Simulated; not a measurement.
**PW (Pnma): electron–phonon coupling and resistivity**

How good a conductor is PW (Pnma) when only phonons scatter, and how much computing does the answer need?

Main program and level: unnamed code; DFT PBEsol, scalar-relativistic, plane waves, PAW; PAW set soft_1.

## Step 1: The structure

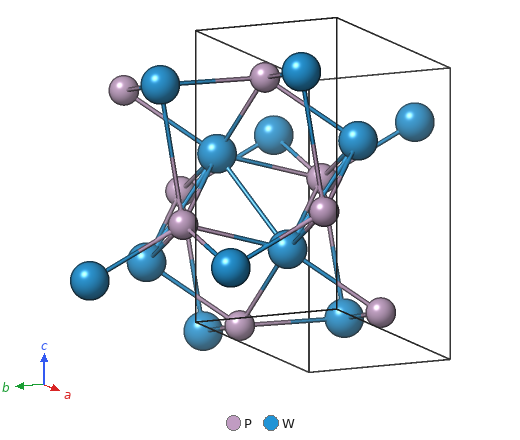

The cell as given, from a free direction (phosphorus pink, tungsten blue). 1×2×1 cells are drawn. Some periodic images of atoms are drawn too.

## Step 2: Rough relaxation

The start is far from rest, so a relaxation with loose thresholds does the first part.

input.yaml

```yaml
crystal:
  lattice:
    - [5.717, 0.0, 0.0]
    - [0.0, 3.238, 0.0]
    - [0.0, 0.0, 6.219]
  atoms:
    - { symbol: P, position: [0.8, 0.75, 0.62] }
    - { symbol: P, position: [0.2, 0.25, 0.38] }
    - { symbol: P, position: [0.7, 0.25, 0.12] }
    - { symbol: P, position: [0.3, 0.75, 0.88] }
    - { symbol: W, position: [0.0, 0.75, 0.175] }
    - { symbol: W, position: [0.0, 0.25, 0.825] }
    - { symbol: W, position: [0.5, 0.25, 0.675] }
    - { symbol: W, position: [0.5, 0.75, 0.325] }
kpoints:
  mp_grid: { grid: [4, 6, 4] }
hamiltonian:
  xc: pbesol
  pseudopotentials: { kind: paw, paw: { folder: soft_1 }, xc_functional: pbe }
scf:
  occupations: { method: gaussian, width: 0.1 }
output:
  forces: true
  stress: true
  eigenvalues: true
relax:
  adjacent_minimum: "off"
  f_tol: 0.05
  max_steps: 80
  cell: { stress_tol: 0.5 }
```

Run with:

```bash
dft run input.yaml --threads 16 --pin off --max-ram 92160MiB --backend cuda --events-out ev --progress --plain --runs-dir out --max-vram 78GiB
```

Numbers of over 12 decimals in the logs are rounded to 6 here.

Output:

```text
The last accepted step is kept in <dir> (removed where the run ends without a failure and the disk answers)
Engine: dft, aarch64-unknown-linux-gnu
Pseudopotentials: kind: paw
Pseudopotential: P, paw, valence charge 5, recommended cutoff 420 eV (normal), soft_1/P.paw
Pseudopotential: W, paw, valence charge 14, recommended cutoff 420 eV (normal), soft_1/W.paw
Functional definition: PBEsol
  exchange = pbesol_x
  correlation = pbesol_c
concurrent solve slots: 12 of 16 are kept, ahead of what memory takes: no pass of the eigensolver takes more rounds on 12
[...]
Crystal: 8 atoms, lattice volume = 115.124 Å³
Basis set: ecut = 420 eV, 2249 PW (Γ), exchange–correlation on 80×48×90 points (8 copies of the dense FFT grid, shifted against one another)
Bands: 46, of which v1, the nominal top of the filled ones, is band 38 counted from 1 (37 counted from 0)
Symmetry: 8 space group operations
Space group: Pnma (ITA 62), of the structure as read, at distance tolerance 4.9e-5 Å
k-points: 36 of 96
Non-local potential: P, projectors of the file, l = 0: 2, l = 1: 2, l = 2: 1
Non-local potential: W, projectors of the file, l = 0: 3, l = 1: 2, l = 2: 2, l = 3: 1
PAW form: soft (Blöchl's): semilocal exchange-correlation on the pseudo side does not see the compensation charge
PAW frozen core: P, regenerated for the run's functional, and the local potential with it (the file was generated under x = pbe(κ = 0.804, μ = 0.219515), c = pbe(β = 0.066725))
PAW frozen core: W, regenerated for the run's functional, and the local potential with it (the file was generated under x = pbe(κ = 0.804, μ = 0.219515), c = pbe(β = 0.066725))
PAW one-centre angular grid: P, 110 points (default); XC on 64 Gauss nodes
PAW one-centre angular grid: W, 590 points (default); XC on 64 Gauss nodes
Initial density: superposition of atomic densities (chi_scale 0.1, normalization cell, long waves kept (reshape's long-wave potential 0.00 eV rms))
Initial wavefunctions: pseudopotential atomic-orbital guess
[...]
Functional: x = pbesol(κ = 0.804, μ = 0.123457), c = pbesol(β = 0.046)
SCF iter   1: F=—  HF=-43992.894913 eV  |F-HF|=—  |Δ(HF+E_count)|=         —  Δρ=5.26e-2  dr2=3.19e0  ethr=3.10e-3  ⟨swp⟩=6.2  Hψ=7225  notcnv=0
preconditioner: auto → Kerker (q_TF=auto, 2.546 Å⁻¹)  [metal: Δε(μ)=0.013 eV  Ē_g=7.419 eV  σ=0.100 eV  W_gap=0.07  n_scr=38 (ndim 8)  ℏωp=23.0 eV  f_vac=0.000  D(μ)=6.12/eV (n_scr^D=68)]
SCF iter   2: F=—  HF=-43992.120463 eV  |F-HF|=—  |Δ(HF+E_count)|=   7.74e-1  Δρ=3.13e-2  dr2=1.16e0  ethr=3.10e-3  ⟨swp⟩=2.0  Hψ=2136  notcnv=0  defer=76
[...]
SCF iter   8: F=-43991.707630 eV  HF=-43991.707630 eV  |F-HF|=3.78e-10  |Δ(HF+E_count)|=  7.28e-12  Δρ=1.03e-6  dr2=1.35e-9  ethr=5.06e-11  ⟨swp⟩=2.0  Hψ=4969  notcnv=0
SCF 1 converged in 8 iterations: F = -43991.707630 eV  dr2 = 1.35e-9
  greatest PAW one-centre occupation: 0.999 electrons in one spin orbital (limit 2), on the W atom at site 7 (counted from 0), in its partial waves of l = 0
relax step   1: F+E_penalty+E_count = -43991.70763037 eV  Δ(F+E_penalty+E_count) = +0.000e0 eV  max|allowed force component| = 2.911e0 eV/Å  Δτ_max = 0.0000 Å  P = +15.779 GPa  Ω = 115.124 Å³  (8 SCF iters, dr2 threshold 1.00e-7 eV, accepted)
concurrent solve slots: 12 of 16 are kept, ahead of what memory takes: no pass of the eigensolver takes more rounds on 12
[...]
Crystal: 8 atoms, lattice volume = 119.360 Å³
Basis set: ecut = 420 eV, 2341 PW (Γ), exchange–correlation on 80×48×90 points (8 copies of the dense FFT grid, shifted against one another)
[...]
iter 1 solved again at ethr=5.77e-4 eV; its pass at ethr=3.10e-3 eV (dr2=4.38e-1 eV) is discarded
SCF iter   1: F=—  HF=-43993.706151 eV  |F-HF|=—  |Δ(HF+E_count)|=         —  Δρ=1.72e-2  dr2=4.40e-1  ethr=5.77e-4  ⟨swp⟩=1.0  Hψ=8943  notcnv=0
preconditioner: auto → Kerker (q_TF=auto, 2.531 Å⁻¹)  [metal: Δε(μ)=0.008 eV  Ē_g=7.034 eV  σ=0.100 eV  W_gap=0.05  n_scr=38 (ndim 8)  ℏωp=22.5 eV  f_vac=0.000  D(μ)=4.96/eV (n_scr^D=38)]
SCF iter   2: F=—  HF=-43993.631734 eV  |F-HF|=—  |Δ(HF+E_count)|=   7.44e-2  Δρ=9.89e-3  dr2=1.50e-1  ethr=5.77e-4  ⟨swp⟩=1.0  Hψ=1658  notcnv=0
[...]
SCF 2 converged in 6 iterations: F = -43993.592306 eV  dr2 = 1.09e-7
[...]
SCF 3 converged in 6 iterations: F = -43994.017739 eV  dr2 = 5.82e-8
[...]
SCF 4 converged in 6 iterations: F = -43994.016147 eV  dr2 = 2.06e-8
[...]
SCF 5 converged in 6 iterations: F = -43994.218585 eV  dr2 = 4.15e-9
[...]
SCF 6 converged in 6 iterations: F = -43994.231642 eV  dr2 = 8.98e-10
[...]
SCF 7 converged in 6 iterations: F = -43994.233893 eV  dr2 = 1.87e-10
[...]
SCF 8 converged in 7 iterations: F = -43994.233657 eV  dr2 = 1.61e-15
[...]
SCF converged after 7 iterations
Free energy (F): -43994.233657 eV
Harris-Foulkes:  -43994.233657 eV  (|F-HF|=7.28e-12)
Internal energy: -43994.216648 eV  (E = F + TS)
E sigma→0 (E₀):  -43994.225152 eV
Entropy (-TS):   -0.017010 eV (-2.126 meV/atom)
Fermi energy:    18.208417 eV
--- Per-component energies (eV) ---
  E_band       = -370.981556
  E_kinetic    = 1988.695290
  E_local      = -3153.508691  (includes V_loc(G=0)·N_el)
  E_nonlocal   = 35.478221
  E_hartree    = 1314.960792
  E_xc         = -1363.552640
  E_vxc        = -1183.725081  (∫ρ·V_xc dr)
  E_paw        = -35977.840552  (= ΣΔE_a)
  E_vpaw       = -687.843488  (= ΣTr[D̂ρ^β])
  E_aug_tail   = 0.000609  (compensation charges beyond the density's cutoff)
  E_ewald      = -6839.521492
  E_core_change = 1.071816  (= ΣΔE_core)
  E_smearing   = -0.017010  (= −TS)
  E_closure    = 0.000000  (closes the sum)
  Σ components = -43994.233657   (vs F -43994.233657, Δ=0.00e0)
--- Forces (eV/Å), atoms counted from 1 ---
  atom   1  P      0.01047912     0.00000000    -0.00898396
  atom   2  P     -0.01047912    -0.00000000     0.00898396
  atom   3  P     -0.01047912    -0.00000000    -0.00898396
  atom   4  P      0.01047912     0.00000000     0.00898396
  atom   5  W     -0.00217237     0.00000000     0.01991252
  atom   6  W      0.00217237    -0.00000000    -0.01991252
  atom   7  W      0.00217237     0.00000000     0.01991252
  atom   8  W     -0.00217237    -0.00000000    -0.01991252
  max |Σ_I F_I| component: 6.94e-18 eV/Å
--- Stress (GPa, compression-positive) ---
       -0.031599      -0.000000       0.000000
       -0.000000       0.021320      -0.000000
        0.000000      -0.000000       0.232098
  P = ⅓ Tr σ = 0.0739 GPa (0.739 kbar)
--- Band table (eV; the first three rows and the last of 36) ---
  k-point 0: bands = [... 34 lower, 17.2226, 17.2270, 17.3625, 17.6133, 17.6683, 18.7694, 19.0990, 19.4108, ... 4 higher]
  k-point 1: bands = [... 34 lower, 16.3555, 16.6414, 17.1735, 17.7646, 17.9138, 18.4542, 18.8609, 19.6804, ... 4 higher]
  k-point 2: bands = [... 34 lower, 16.4695, 16.4695, 16.7954, 16.7954, 18.3789, 18.3789, 19.2038, 19.2038, ... 4 higher]
  k-point 35: bands = [... 34 lower, 16.1233, 16.1233, 18.6304, 18.6304, 18.6304, 18.6304, 20.4629, 20.4629, ... 4 higher]
--- Relaxed structure (7 steps of the walk, 6 accepted, 1 SCFs on fresh bases) ---
  F+E_penalty+E_count = -43994.23365707 eV   max|allowed force component| = 1.991e-2 eV/Å   (the final SCF, on the basis selected at the relaxed cell)
  cell:  # Å, volume = 114.3982 Å³
    - [5.695631, 0.0, 0.0]
    - [0.0, 3.238671, 0.0]
    - [0.0, 0.0, 6.201697]
  atoms:
    - { symbol: P, position: [0.817517, 0.750000, 0.565662] }
    - { symbol: P, position: [0.182483, 0.250000, 0.434338] }
    - { symbol: P, position: [0.682483, 0.250000, 0.065662] }
    - { symbol: P, position: [0.317517, 0.750000, 0.934338] }
    - { symbol: W, position: [-0.013809, 0.750000, 0.187699] }
    - { symbol: W, position: [0.013809, 0.250000, 0.812301] }
    - { symbol: W, position: [0.513809, 0.250000, 0.687699] }
    - { symbol: W, position: [0.486191, 0.750000, 0.312301] }
```

The job ended after 5.2 s (1 × NVIDIA GB200 with 16 threads of Arm Neoverse V2, shared host; peak memory 1.1 GiB).

The steps of the relaxation:

| step | energy less that of the first step (eV) | largest force component (eV/Å) | pressure (GPa) | volume (Å³) |
| --- | --- | --- | --- | --- |
| 1 | 0.0000 | 2.9108 | 15.78 | 115.12 |
| 2 | -1.8847 | 1.3680 | -4.35 | 119.36 |
| 3 | -2.3101 | 1.1428 | 0.99 | 114.56 |
| 4 | -2.3085 | 0.5499 | 0.83 | 113.22 |
| 5 | -2.5110 | 0.1474 | -1.28 | 115.41 |
| 6 | -2.5240 | 0.0999 | -0.21 | 114.54 |
| 7 | -2.5263 | 0.0199 | 0.08 | 114.40 |
| 8 | -2.5260 | 0.0199 | 0.07 | 114.40 |

The log counts 1 steps on a newly chosen plane-wave basis, not all of them marked here; energy and pressure can jump at such steps. Relaxation step 4 was tried and not accepted.

The run keeps the 8 symmetry operations that it works with, so distortions that break them were not tested.

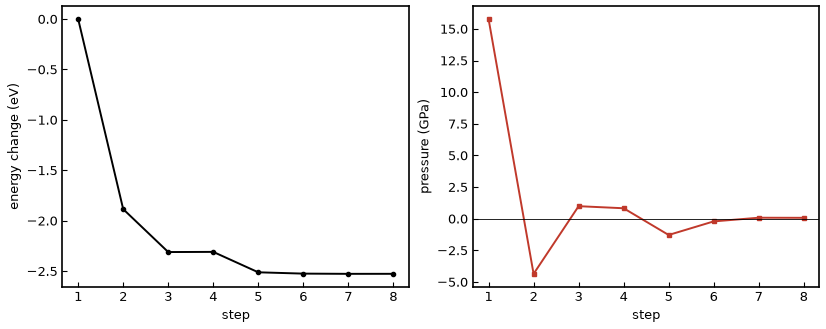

Energy and pressure along the relaxation.

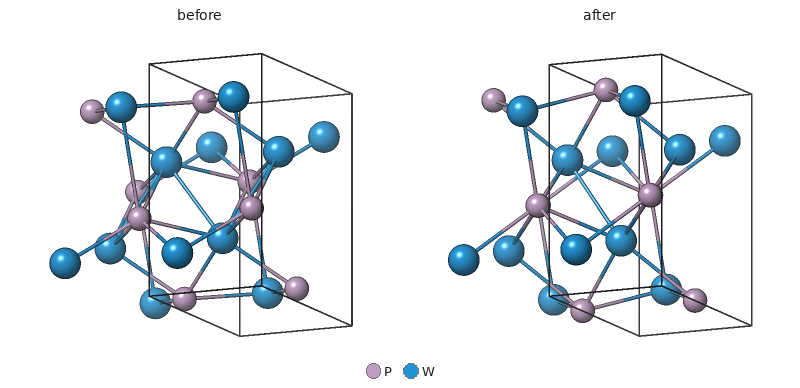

The structure before and after the relaxation, drawn at the same scale.

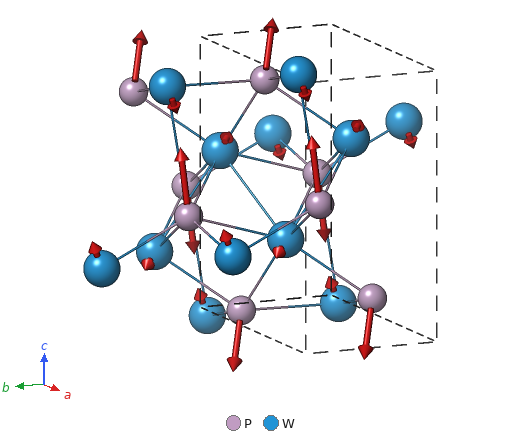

Displacements in the relaxation, exaggerated, measured against the changing cell; the longest in the cell stands for 0.35 Å. 1×2×1 cells are drawn. Some periodic images of atoms are drawn too.

| conventional cell, symmetrised | before | after | change |
| --- | --- | --- | --- |
| a (Å) | 5.717 | 5.696 | -0.4 % |
| b (Å) | 3.238 | 3.239 | +0.0 % |
| c (Å) | 6.219 | 6.202 | -0.3 % |
| volume (Å³/atom) | 14.39 | 14.30 | -0.6 % |

The atoms that moved most (Å, as changes of fractional coordinates times the final cell):

| atom | dx | dy | dz | length |
| --- | --- | --- | --- | --- |
| P3 | -0.100 | 0.000 | -0.337 | 0.351 |
| P2 | -0.100 | 0.000 | 0.337 | 0.351 |
| P4 | 0.100 | 0.000 | 0.337 | 0.351 |
| P1 | 0.100 | 0.000 | -0.337 | 0.351 |
| W7 | 0.079 | 0.000 | 0.079 | 0.111 |
| W8 | -0.079 | 0.000 | -0.079 | 0.111 |
| W6 | 0.079 | 0.000 | -0.079 | 0.111 |
| W5 | -0.079 | 0.000 | 0.079 | 0.111 |

Numbers from this step:

| Quantity | Value |
| --- | --- |
| pressure | 0.07394 GPa |
| volume per atom | 14.30 Å³/atom |
| metallic on mesh | yes |
| gap on the k-mesh | 0 eV |

The largest force is now 0.020 eV/Å and the largest stress component 0.23 GPa.

## Step 3: Relaxing cell and atoms

Lattice constant and positions set the bands and the force constants, so the cell is relaxed first.

input.yaml, the sections that differ from step 2:

```yaml
crystal:
  lattice:
    - [5.6956307469, 0.0, 0.0]
    - [0.0, 3.2386707172, 0.0]
    - [0.0, 0.0, 6.201696643]
  atoms:
    - { symbol: P, position: [0.8175170605, 0.75, 0.5656620398] }
    - { symbol: P, position: [0.1824829395, 0.25, 0.4343379602] }
    - { symbol: P, position: [0.6824829395, 0.25, 0.0656620398] }
    - { symbol: P, position: [0.3175170605, 0.75, 0.9343379602] }
    - { symbol: W, position: [-0.0138091931, 0.75, 0.1876991459] }
    - { symbol: W, position: [0.0138091931, 0.25, 0.8123008541] }
    - { symbol: W, position: [0.5138091931, 0.25, 0.6876991459] }
    - { symbol: W, position: [0.4861908069, 0.75, 0.3123008541] }
kpoints:
  mp_grid: { grid: [6, 8, 4] }
relax:
  adjacent_minimum: "off"
  f_tol: 0.005
  max_steps: 80
  cell: { stress_tol: 0.05 }
# hamiltonian, scf, output: as in step 2
```

Output:

```text
[the first part of the log is left out]
  atom   2  P      0.00085635    -0.00000000    -0.00060254
  atom   3  P      0.00085635    -0.00000000     0.00060254
  atom   4  P     -0.00085635     0.00000000    -0.00060254
  atom   5  W      0.00042302    -0.00000000    -0.00085672
  atom   6  W     -0.00042302     0.00000000     0.00085672
  atom   7  W     -0.00042302    -0.00000000    -0.00085672
  atom   8  W      0.00042302     0.00000000     0.00085672
  max |Σ_I F_I| component: 4.34e-18 eV/Å
--- Stress (GPa, compression-positive) ---
[...]
cell:  # Å, volume = 114.2333 Å³
    - [5.690962, 0, 0]
    - [0, 3.226979, 0]
    - [0, 0, 6.220291]
  atoms:
    - { symbol: P, position: [0.818235, 0.750000, 0.565039] }
    - { symbol: P, position: [0.181765, 0.250000, 0.434961] }
    - { symbol: P, position: [0.681765, 0.250000, 0.065039] }
    - { symbol: P, position: [0.318235, 0.750000, 0.934961] }
    - { symbol: W, position: [-0.013386, 0.750000, 0.188081] }
    - { symbol: W, position: [0.013386, 0.250000, 0.811919] }
    - { symbol: W, position: [0.513386, 0.250000, 0.688081] }
    - { symbol: W, position: [0.486614, 0.750000, 0.311919] }
[key lines of the parts left out:]
P = ⅓ Tr σ = -0.0274 GPa (-0.274 kbar)
```

Elapsed: 4.9 s, on 1 × NVIDIA GB200 with 16 threads; peak memory 1.1 GiB.

Relaxation path:

| step | energy less that of the first step (eV) | largest force component (eV/Å) | pressure (GPa) | volume (Å³) |
| --- | --- | --- | --- | --- |
| 1 | 0.0000 | 0.0465 | -0.01 | 114.40 |
| 2 | -0.0001 | 0.0369 | -0.24 | 114.27 |
| 3 | -0.0022 | 0.0245 | 0.00 | 114.25 |
| 4 | -0.0023 | 0.0156 | 0.02 | 114.23 |
| 5 | -0.0023 | 0.0009 | -0.03 | 114.23 |
| 6 | -0.0022 | 0.0009 | -0.03 | 114.23 |

The log counts 1 steps on a newly chosen plane-wave basis, not all of them marked here; energy and pressure can jump at such steps.

| conventional cell, symmetrised | before | after | change |
| --- | --- | --- | --- |
| a (Å) | 5.696 | 5.691 | -0.1 % |
| b (Å) | 3.239 | 3.227 | -0.4 % |
| c (Å) | 6.202 | 6.220 | +0.3 % |
| volume (Å³/atom) | 14.30 | 14.28 | -0.1 % |

Numbers from this step:

- pressure: -0.02743 GPa
- volume per atom: 14.28 Å³/atom

The largest force is now 8.6e-4 eV/Å and the largest stress component 0.037 GPa.

## Step 4: Tight relaxation

Residual forces and stress shift phonon frequencies, so the cell is relaxed again, with tight thresholds and the mesh and smearing of this input.

input.yaml

```yaml
crystal:
  lattice:
    - [5.6909619378, 0.0, 0.0]
    - [0.0, 3.2269792904, 0.0]
    - [0.0, 0.0, 6.2202906297]
  atoms:
    - { symbol: P, position: [0.8182351094, 0.75, 0.5650386959] }
    - { symbol: P, position: [0.1817648906, 0.25, 0.4349613041] }
    - { symbol: P, position: [0.6817648906, 0.25, 0.0650386959] }
    - { symbol: P, position: [0.3182351094, 0.75, 0.9349613041] }
    - { symbol: W, position: [-0.0133862115, 0.75, 0.1880810624] }
    - { symbol: W, position: [0.0133862115, 0.25, 0.8119189376] }
    - { symbol: W, position: [0.5133862115, 0.25, 0.6880810624] }
    - { symbol: W, position: [0.4866137885, 0.75, 0.3119189376] }
kpoints:
  mp_grid: { grid: [6, 8, 5] }
hamiltonian:
  xc: pbesol
  pseudopotentials: { kind: paw, paw: { folder: soft_1 }, xc_functional: pbe }
scf:
  occupations: { method: methfessel_paxton, width: 0.2 }
output:
  forces: true
  stress: true
  eigenvalues: true
relax:
  adjacent_minimum: "off"
  f_tol: 0.001
  max_steps: 60
  cell: { stress_tol: 0.01 }
```

Output:

```text
[the first part of the log is left out]
  atom   2  P     -0.00057296     0.00000000     0.00011519
  atom   3  P     -0.00057296    -0.00000000    -0.00011519
  atom   4  P      0.00057296     0.00000000     0.00011519
  atom   5  W      0.00012279     0.00000000     0.00038573
  atom   6  W     -0.00012279     0.00000000    -0.00038573
  atom   7  W     -0.00012279     0.00000000     0.00038573
  atom   8  W      0.00012279    -0.00000000    -0.00038573
  max |Σ_I F_I| component: 5.20e-18 eV/Å
--- Stress (GPa, compression-positive) ---
[...]
cell:  # Å, volume = 114.2049 Å³
    - [5.687842, 0, 0]
    - [0, 3.226644, 0]
    - [0, 1.0360406010072166e-19, 6.222804]
  atoms:
    - { symbol: P, position: [0.818298, 0.750000, 0.564924] }
    - { symbol: P, position: [0.181702, 0.25, 0.435076] }
    - { symbol: P, position: [0.681702, 0.25, 0.064924] }
    - { symbol: P, position: [0.318298, 0.750000, 0.935076] }
    - { symbol: W, position: [-0.013285, 0.750000, 0.188030] }
    - { symbol: W, position: [0.013285, 0.25, 0.811970] }
    - { symbol: W, position: [0.513285, 0.25, 0.688030] }
    - { symbol: W, position: [0.486715, 0.750000, 0.311970] }
[key lines of the parts left out:]
P = ⅓ Tr σ = 0.0001 GPa (0.001 kbar)
```

Elapsed: 4.1 s, on 1 × NVIDIA GB200 with 16 threads; peak memory 1.2 GiB; 10 s of CPU time.

Little changed from the start: no atom moved by 0.005 Å and no cell edge by 0.1 %.

Numbers from this step:

* pressure: 5.30e-5 GPa

The largest force is now 5.7e-4 eV/Å and the largest stress component 3.0e-4 GPa, small enough for phonons.

(Part 1 of 3 ends here.)

[Logs are printed without paths, hosts, clocks, repeated set-up lines and the standing remarks that a program may print on its own settings, such as how far it seeks lower states.]

[Hosts, paths, dates, database ids (printed as entryN), source tags and the programs' standing remarks are cut or masked in the printed files.]
